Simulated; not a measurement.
**Run report: C, geometry relaxation (part 1 of 2)**

- system: C (slab, 13 atoms in the cell)
- method: DFT PBE, scalar-relativistic, plane waves, PAW, PAW set soft_1, no spin polarisation

The structure derives from a Materials Project entry. The input holds or restrains some coordinates. Forces given for the steps count only the free coordinates. Figures and captions count atoms from 1; the log counts them from 0 in places.

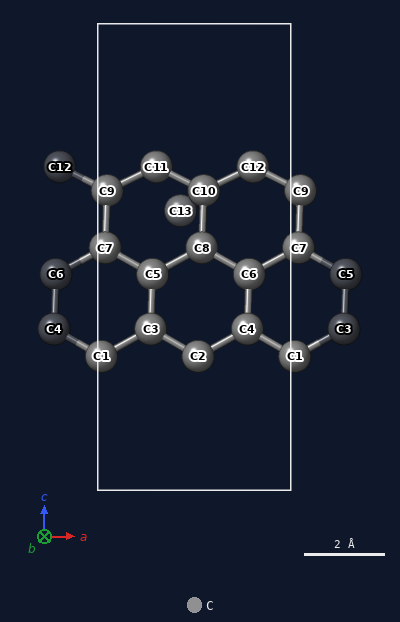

The starting structure (ball-and-stick view of the cell of the calculation, with the vacuum cut short, along the b axis; neighbours outside the cell are drawn fainter; atoms are numbered from 1 in the order of the input). An atom can appear more than once, as a periodic image.

Input
```yaml
crystal:
  lattice:
    - [4.9326910637, 0.0, 0.0]
    - [-1.2331727659, 8.7858796705, 0.0]
    - [0.0, 0.0, 20.2907137603]
  atoms:
    - { symbol: C, position: [0.0197005045, 0.078802018, 0.1971345142] }
    - { symbol: C, position: [0.5197005045, 0.078802018, 0.1971345142] }
    - { symbol: C, position: [0.2746256306, 0.0985025225, 0.2311704236] }
    - { symbol: C, position: [0.7746256306, 0.0985025225, 0.2311704236] }
    - { symbol: C, position: [0.2844758829, 0.1379035315, 0.2992422423] }
    - { symbol: C, position: [0.7844758829, 0.1379035315, 0.2992422423] }
    - { symbol: C, position: [0.0392967055, 0.1571967531, 0.3324023561] }
    - { symbol: C, position: [0.5392967055, 0.1571967531, 0.3324023561] }
    - { symbol: C, position: [0.0496769843, 0.1987214031, 0.4035397279] }
    - { symbol: C, position: [0.5496769843, 0.1987214031, 0.4035397279] }
    - { symbol: C, position: [0.3040736562, 0.2163109382, 0.4332382717] }
    - { symbol: C, position: [0.8040736562, 0.2163109382, 0.4332382717] }
    - { symbol: C, position: [0.4290736562, 0.7163109382, 0.3785025909] }
basis:
  ecutwfc: 420
kpoints:
  mp_grid: { grid: [6, 3, 1] }
hamiltonian:
  xc: pbe
  pseudopotentials: { kind: paw, paw: { folder: soft_1 } }
scf:
  occupations: { method: gaussian, width: 0.1 }
output:
  forces: true
  eigenvalues: true
relax:
  adjacent_minimum: "off"
  f_tol: 0.025
  max_steps: 16
  constraints:
    - { sites: [0, 1, 2, 3, 4, 5, 6, 7, 8, 9, 10, 11] }
    - { sites: [12], fix: xy }
efield:
  axis: 3
  dipole_correction: true
  ramp_width: 0.04
```

Run on 4 threads of AMD EPYC (Zen 3), 32 GiB of memory available, shared host.

Launch command:
```bash
dft run input.yaml --threads 4 --pin off --max-ram 12288MiB --backend cpu --events-out ev --progress --plain --runs-dir out
```

Output
```
Engine: dft, x86_64-unknown-linux-gnu
Pseudopotentials: kind: paw
Pseudopotential: C, paw, valence charge 4, recommended cutoff 420 eV (normal), [file]
Functional definition: PBE
  parameter kappa = 0.804
  parameter beta = 0.06672455060314922
  exchange = pbe_x(kappa = kappa, mu = beta*pi^2/3)
  correlation = pbe_c(beta = beta)
Crystal: 13 atoms, lattice volume = 879.360 Å³
Basis set: ecut = 420 eV, 17169 PW (Γ), exchange–correlation on 72×120×288 points (8 copies of the dense FFT grid, shifted against one another)
Bands: 39, of which v1, the nominal top of the filled ones, is band 26 counted from 1 (25 counted from 0)
Symmetry: 1 space group operations
Space group: P1 (ITA 1), of the structure as read, at distance tolerance 9.6e-5 Å
k-points: 10 of 18 (time reversal used)
Non-local potential: C, projectors of the file, l = 0: 2, l = 1: 2, l = 2: 1
PAW form: soft (Blöchl's): semilocal exchange-correlation on the pseudo side does not see the compensation charge
PAW one-centre angular grid: C, 110 points (default); XC on 64 Gauss nodes
Initial density: superposition of atomic densities (neutral atoms: chi_scale 0, normalization atom)
Initial wavefunctions: pseudopotential atomic-orbital guess
Functional: x = pbe(κ = 0.804, μ = 0.2195149727645171), c = pbe(β = 0.06672455060314922)
SCF iter   1: F=—  HF=-3252.776638 eV  |F-HF|=—  |Δ(HF+E_count)|=         —  Δρ=5.57e-2  dr2=5.57e1  ethr=3.10e-3  p=0.000 e·Å  D=7.24e-8 V/Å  ΔV_dip=-0.00 eV  dr2_dipole=1.09e0  V_vac-E_F(+/−)=8.28/8.28 eV  ⟨swp⟩=9.1  Hψ=2203  notcnv=0  defer=19
efield: sawtooth ramp at fractional position 0.7952 (placed from the atoms, in the widest stretch of the axis that holds none; the zero of the levels goes with the place), width 0.0400; the density the first Hamiltonian is built on has a dipole p = 0.000 e·Å; the dipole correction subtracts the counter field D = 7.24e-8 V/Å, which shifts the + side's vacuum level by -0.00 eV against the − side's; the planar-averaged density in the ramp window peaks in size at 2.4e-7 e/Å³
preconditioner: auto → LDOS  [insulator: Δε(μ)=0.199 eV  Ē_g=11.805 eV  σ=0.100 eV  W_gap=0.84  n_scr=76 (ndim 8)  ℏωp=8.5 eV  f_vac=0.726  D(μ)=2.99/eV (n_scr^D=10)  ε∞_Penn≈1.5  β→1.0]
SCF iter   2: F=—  HF=-3410.422224 eV  |F-HF|=—  |Δ(HF+E_count)|=    1.58e2  Δρ=1.57e-1  dr2=9.53e2  ethr=3.10e-3  p=0.805 e·Å  D=1.66e-1 V/Å  ΔV_dip=-3.36 eV  dr2_dipole=3.67e1  V_vac-E_F(+/−)=5.78/9.15 eV  ⟨swp⟩=20.3  Hψ=5850  notcnv=0  defer=52  recentre
SCF iter   3: F=—  HF=-3242.163184 eV  |F-HF|=—  |Δ(HF+E_count)|=    1.68e2  Δρ=2.59e-2  dr2=1.26e1  ethr=3.10e-3  p=-0.013 e·Å  D=-2.72e-3 V/Å  ΔV_dip=0.06 eV  dr2_dipole=2.16e0  V_vac-E_F(+/−)=7.34/7.28 eV  ⟨swp⟩=9.6  Hψ=3154  notcnv=0  defer=64
SCF iter   4: F=—  HF=-3244.075700 eV  |F-HF|=—  |Δ(HF+E_count)|=    1.91e0  Δρ=6.63e-2  dr2=1.42e2  ethr=3.10e-3  p=0.070 e·Å  D=1.45e-2 V/Å  ΔV_dip=-0.29 eV  dr2_dipole=5.76e0  V_vac-E_F(+/−)=6.92/7.21 eV  ⟨swp⟩=10.0  Hψ=1824  notcnv=0  defer=48  recentre
SCF iter   5: F=—  HF=-3248.941118 eV  |F-HF|=—  |Δ(HF+E_count)|=    4.87e0  Δρ=3.97e-2  dr2=4.34e1  ethr=3.10e-3  p=-0.035 e·Å  D=-7.30e-3 V/Å  ΔV_dip=0.15 eV  dr2_dipole=8.65e-1  V_vac-E_F(+/−)=6.71/6.57 eV  ⟨swp⟩=5.9  Hψ=911  notcnv=0  defer=55
SCF iter   6: F=—  HF=-3244.619252 eV  |F-HF|=—  |Δ(HF+E_count)|=    4.32e0  Δρ=3.37e-2  dr2=3.61e1  ethr=3.10e-3  p=0.001 e·Å  D=3.02e-4 V/Å  ΔV_dip=-0.01 eV  dr2_dipole=7.58e-1  V_vac-E_F(+/−)=5.89/5.90 eV  ⟨swp⟩=4.1  Hψ=865  notcnv=0  defer=56
SCF iter   7: F=—  HF=-3243.746946 eV  |F-HF|=—  |Δ(HF+E_count)|=   8.72e-1  Δρ=6.30e-2  dr2=1.34e2  ethr=3.10e-3  p=0.100 e·Å  D=2.07e-2 V/Å  ΔV_dip=-0.42 eV  dr2_dipole=4.86e0  V_vac-E_F(+/−)=6.34/6.76 eV  ⟨swp⟩=3.2  Hψ=726  notcnv=0  defer=56  recentre
SCF iter   8: F=—  HF=-3240.574870 eV  |F-HF|=—  |Δ(HF+E_count)|=    3.17e0  Δρ=2.40e-2  dr2=1.96e1  ethr=3.10e-3  p=0.074 e·Å  D=1.52e-2 V/Å  ΔV_dip=-0.31 eV  dr2_dipole=6.22e-1  V_vac-E_F(+/−)=6.12/6.43 eV  ⟨swp⟩=2.8  Hψ=515  notcnv=0  defer=45
SCF iter   9: F=—  HF=-3240.506873 eV  |F-HF|=—  |Δ(HF+E_count)|=   6.80e-2  Δρ=1.49e-2  dr2=3.27e0  ethr=3.10e-3  p=0.068 e·Å  D=1.39e-2 V/Å  ΔV_dip=-0.28 eV  dr2_dipole=1.63e-1  V_vac-E_F(+/−)=5.98/6.26 eV  ⟨swp⟩=1.5  Hψ=480  notcnv=0  defer=44
SCF iter  10: F=—  HF=-3240.543004 eV  |F-HF|=—  |Δ(HF+E_count)|=   3.61e-2  Δρ=1.76e-2  dr2=9.11e0  ethr=3.10e-3  p=0.068 e·Å  D=1.40e-2 V/Å  ΔV_dip=-0.28 eV  dr2_dipole=3.64e-1  V_vac-E_F(+/−)=5.92/6.20 eV  ⟨swp⟩=1.3  Hψ=351  notcnv=0  defer=44  recentre
SCF iter  11: F=—  HF=-3240.433883 eV  |F-HF|=—  |Δ(HF+E_count)|=   1.09e-1  Δρ=8.01e-3  dr2=1.21e0  ethr=3.10e-3  p=0.077 e·Å  D=1.58e-2 V/Å  ΔV_dip=-0.32 eV  dr2_dipole=7.30e-2  V_vac-E_F(+/−)=5.93/6.26 eV  ⟨swp⟩=1.0  Hψ=346  notcnv=0  defer=44
SCF iter  12: F=—  HF=-3240.424489 eV  |F-HF|=—  |Δ(HF+E_count)|=   9.39e-3  Δρ=5.90e-3  dr2=1.16e0  ethr=2.33e-3  p=0.079 e·Å  D=1.62e-2 V/Å  ΔV_dip=-0.33 eV  dr2_dipole=6.48e-2  V_vac-E_F(+/−)=5.93/6.26 eV  ⟨swp⟩=1.0  Hψ=373  notcnv=0  defer=44
SCF iter  13: F=—  HF=-3240.451801 eV  |F-HF|=—  |Δ(HF+E_count)|=   2.73e-2  Δρ=1.09e-2  dr2=4.02e0  ethr=2.24e-3  p=0.080 e·Å  D=1.64e-2 V/Å  ΔV_dip=-0.33 eV  dr2_dipole=1.44e-1  V_vac-E_F(+/−)=5.89/6.23 eV  ⟨swp⟩=1.0  Hψ=346  notcnv=0  defer=44  recentre
SCF iter  14: F=—  HF=-3240.499044 eV  |F-HF|=—  |Δ(HF+E_count)|=   4.72e-2  Δρ=1.53e-2  dr2=7.98e0  ethr=2.24e-3  p=0.080 e·Å  D=1.64e-2 V/Å  ΔV_dip=-0.33 eV  dr2_dipole=2.64e-1  V_vac-E_F(+/−)=5.86/6.19 eV  ⟨swp⟩=1.0  Hψ=368  notcnv=0  defer=44
SCF iter  15: F=—  HF=-3240.478472 eV  |F-HF|=—  |Δ(HF+E_count)|=   2.06e-2  Δρ=1.37e-2  dr2=6.42e0  ethr=2.24e-3  p=0.080 e·Å  D=1.64e-2 V/Å  ΔV_dip=-0.33 eV  dr2_dipole=2.10e-1  V_vac-E_F(+/−)=5.87/6.21 eV  ⟨swp⟩=1.0  Hψ=346  notcnv=0  defer=44
SCF iter  16: F=—  HF=-3240.420925 eV  |F-HF|=—  |Δ(HF+E_count)|=   5.75e-2  Δρ=5.00e-3  dr2=7.95e-1  ethr=2.24e-3  p=0.087 e·Å  D=1.79e-2 V/Å  ΔV_dip=-0.36 eV  dr2_dipole=3.84e-2  V_vac-E_F(+/−)=5.94/6.31 eV  ⟨swp⟩=1.0  Hψ=346  notcnv=0  defer=44
SCF iter  17: F=—  HF=-3240.415224 eV  |F-HF|=—  |Δ(HF+E_count)|=   5.70e-3  Δρ=1.28e-3  dr2=4.09e-2  ethr=1.53e-3  p=0.086 e·Å  D=1.76e-2 V/Å  ΔV_dip=-0.36 eV  dr2_dipole=1.84e-3  V_vac-E_F(+/−)=5.93/6.29 eV  ⟨swp⟩=1.0  Hψ=383  notcnv=0  defer=44
SCF iter  18: F=—  HF=-3240.414815 eV  |F-HF|=—  |Δ(HF+E_count)|=   4.09e-4  Δρ=1.81e-4  dr2=5.82e-4  ethr=7.87e-5  p=0.085 e·Å  D=1.75e-2 V/Å  ΔV_dip=-0.35 eV  dr2_dipole=1.59e-5  V_vac-E_F(+/−)=5.93/6.28 eV  ⟨swp⟩=1.0  Hψ=346  notcnv=0  defer=44
SCF iter  19: F=—  HF=-3240.414865 eV  |F-HF|=—  |Δ(HF+E_count)|=   5.01e-5  Δρ=1.00e-4  dr2=2.39e-4  ethr=1.12e-6  p=0.086 e·Å  D=1.77e-2 V/Å  ΔV_dip=-0.36 eV  dr2_dipole=3.47e-5  V_vac-E_F(+/−)=5.92/6.28 eV  ⟨swp⟩=1.5  Hψ=357  notcnv=0  defer=44
SCF iter  20: F=—  HF=-3240.414871 eV  |F-HF|=—  |Δ(HF+E_count)|=   6.80e-6  Δρ=1.57e-4  dr2=6.38e-4  ethr=4.61e-7  p=0.087 e·Å  D=1.78e-2 V/Å  ΔV_dip=-0.36 eV  dr2_dipole=4.75e-5  V_vac-E_F(+/−)=5.92/6.28 eV  ⟨swp⟩=1.0  Hψ=346  notcnv=0  defer=44  recentre
SCF iter  21: F=—  HF=-3240.414866 eV  |F-HF|=—  |Δ(HF+E_count)|=   5.01e-6  Δρ=9.22e-5  dr2=2.60e-4  ethr=4.61e-7  p=0.087 e·Å  D=1.79e-2 V/Å  ΔV_dip=-0.36 eV  dr2_dipole=2.13e-5  V_vac-E_F(+/−)=5.92/6.28 eV  ⟨swp⟩=1.0  Hψ=346  notcnv=0  defer=44
SCF iter  22: F=—  HF=-3240.414871 eV  |F-HF|=—  |Δ(HF+E_count)|=   4.48e-6  Δρ=2.61e-5  dr2=1.94e-5  ethr=4.61e-7  p=0.087 e·Å  D=1.80e-2 V/Å  ΔV_dip=-0.36 eV  dr2_dipole=2.68e-7  V_vac-E_F(+/−)=5.92/6.28 eV  ⟨swp⟩=1.0  Hψ=346  notcnv=0  defer=44
SCF iter  23: F=-3240.414871 eV  HF=-3240.414873 eV  |F-HF|=1.69e-6  |Δ(HF+E_count)|=   2.32e-6  Δρ=1.30e-5  dr2=2.92e-6  ethr=3.00e-8  p=0.087 e·Å  D=1.80e-2 V/Å  ΔV_dip=-0.36 eV  dr2_dipole=1.25e-9  V_vac-E_F(+/−)=5.92/6.28 eV  ⟨swp⟩=26.1  Hψ=2747  notcnv=0
SCF 1 converged in 23 iterations: F = -3240.414871 eV  dr2 = 2.92e-6
  greatest PAW one-centre occupation: 0.770 electrons in one spin orbital (limit 2), on the C atom at site 12 (counted from 0), in its partial waves of l = 0
relax step   1: F+E_penalty+E_count = -3240.41487148 eV  Δ(F+E_penalty+E_count) = +0.000e0 eV  max|allowed force component| = 4.641e-3 eV/Å  Δτ_max = 0.0000 Å  (23 SCF iters, dr2 threshold 1.56e-5 eV, accepted)
Initial density: handed on by an earlier stage of this run
Initial wavefunctions: those handed on with the density
iter 1 solved again at ethr=5.51e-9 eV; its pass at ethr=3.10e-3 eV (dr2=2.87e-6 eV) is discarded
SCF iter   1: F=—  HF=-3240.414851 eV  |F-HF|=—  |Δ(HF+E_count)|=         —  Δρ=1.33e-5  dr2=2.82e-6  ethr=5.51e-9  p=0.087 e·Å  D=1.80e-2 V/Å  ΔV_dip=-0.36 eV  dr2_dipole=2.38e-9  V_vac-E_F(+/−)=5.92/6.28 eV  ⟨swp⟩=1.0  Hψ=1020  notcnv=0
efield: sawtooth ramp at fractional position 0.7952 (handed on by an earlier solve), width 0.0400; the density the first Hamiltonian is built on has a dipole p = 0.087 e·Å; the dipole correction subtracts the counter field D = 1.80e-2 V/Å, which shifts the + side's vacuum level by -0.36 eV against the − side's; the planar-averaged density in the ramp window peaks in size at 3.7e-7 e/Å³
preconditioner: auto → LDOS  [metal: Δε(μ)=0.015 eV  Ē_g=10.827 eV  σ=0.100 eV  W_gap=0.08  n_scr=76 (ndim 8)  ℏωp=8.9 eV  f_vac=0.745  D(μ)=37.00/eV (n_scr^D=296)  β→1.0]
SCF iter   2: F=—  HF=-3240.414873 eV  |F-HF|=—  |Δ(HF+E_count)|=   2.28e-5  Δρ=2.74e-5  dr2=4.52e-6  ethr=5.41e-9  p=0.087 e·Å  D=1.80e-2 V/Å  ΔV_dip=-0.36 eV  dr2_dipole=4.44e-9  V_vac-E_F(+/−)=5.91/6.28 eV  ⟨swp⟩=1.7  Hψ=351  notcnv=0
SCF iter   3: F=—  HF=-3240.414873 eV  |F-HF|=—  |Δ(HF+E_count)|=   8.13e-8  Δρ=1.04e-5  dr2=7.88e-7  ethr=5.41e-9  p=0.087 e·Å  D=1.80e-2 V/Å  ΔV_dip=-0.36 eV  dr2_dipole=3.11e-8  V_vac-E_F(+/−)=5.92/6.28 eV  ⟨swp⟩=1.0  Hψ=344  notcnv=0
SCF iter   4: F=—  HF=-3240.414874 eV  |F-HF|=—  |Δ(HF+E_count)|=   2.94e-7  Δρ=8.79e-6  dr2=1.08e-6  ethr=1.52e-9  p=0.087 e·Å  D=1.80e-2 V/Å  ΔV_dip=-0.36 eV  dr2_dipole=1.05e-7  V_vac-E_F(+/−)=5.92/6.28 eV  ⟨swp⟩=1.0  Hψ=344  notcnv=0
SCF iter   5: F=—  HF=-3240.414874 eV  |F-HF|=—  |Δ(HF+E_count)|=   8.26e-9  Δρ=4.63e-6  dr2=5.00e-7  ethr=1.52e-9  p=0.087 e·Å  D=1.80e-2 V/Å  ΔV_dip=-0.36 eV  dr2_dipole=6.17e-8  V_vac-E_F(+/−)=5.92/6.28 eV  ⟨swp⟩=1.0  Hψ=344  notcnv=0
SCF iter   6: F=—  HF=-3240.414874 eV  |F-HF|=—  |Δ(HF+E_count)|=   1.17e-8  Δρ=5.53e-6  dr2=1.77e-7  ethr=9.61e-10  p=0.087 e·Å  D=1.80e-2 V/Å  ΔV_dip=-0.36 eV  dr2_dipole=3.43e-9  V_vac-E_F(+/−)=5.92/6.28 eV  ⟨swp⟩=1.3  Hψ=347  notcnv=0
SCF iter   7: F=-3240.414874 eV  HF=-3240.414874 eV  |F-HF|=2.45e-7  |Δ(HF+E_count)|=   5.56e-8  Δρ=1.24e-6  dr2=1.48e-8  ethr=1.92e-10  p=0.087 e·Å  D=1.80e-2 V/Å  ΔV_dip=-0.36 eV  dr2_dipole=1.19e-9  V_vac-E_F(+/−)=5.92/6.28 eV  ⟨swp⟩=8.0  Hψ=1496  notcnv=0
SCF 2 converged in 7 iterations: F = -3240.414874 eV  dr2 = 1.48e-8
relax step   2: F+E_penalty+E_count = -3240.41487376 eV  Δ(F+E_penalty+E_count) = -2.276e-6 eV  max|allowed force component| = 4.626e-3 eV/Å  Δτ_max = 0.0000 Å  (7 SCF iters, accepted)
```

Cost: the PBE relaxation behind this (13 atoms in its input) took 29 s on 4 threads of AMD EPYC 7R43 (Zen 3). The machine was shared, and the program was a development build.
